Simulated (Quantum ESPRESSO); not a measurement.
# FeBO₃: crystal structure

FeBO₃, trigonal, space group R3̄c (No. 167), with a = 4.603 Å and c = 14.277 Å. The picture shows the structure after relaxing cell and atoms with PBEsol with D3(BJ) dispersion in Quantum ESPRESSO.

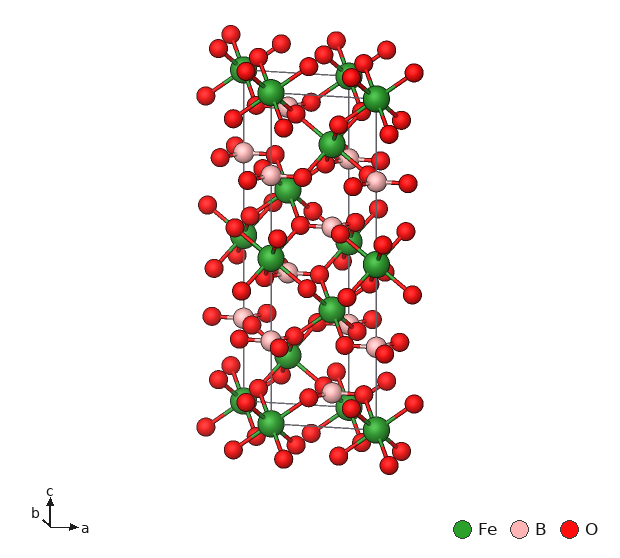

The frame is the conventional cell. Atoms beyond the cell are drawn where they complete the neighbours of those inside.

## Exercises

1. How many O atoms surround each Fe, and how are they arranged?
2. How many O atoms surround each B, and how are they arranged?
3. And seen from O: to which atoms is it bound?

## Answers

1. Six O, at the corners of an octahedron, 2.01 Å away.
2. Three O, in a flat triangle, 1.38 Å away.
3. To one B and two Fe.

Cost of the run (Quantum ESPRESSO's pw.x, cell relaxation, PBEsol+D3(BJ), spin-polarised, FeBO3, 10 atoms, k-mesh 6×6×6, cutoff 612.3 eV): 5.6 min of wall time on 8 MPI ranks of Arm Neoverse V2, shared host.

[This study's Quantum ESPRESSO runs used version 7.5.]
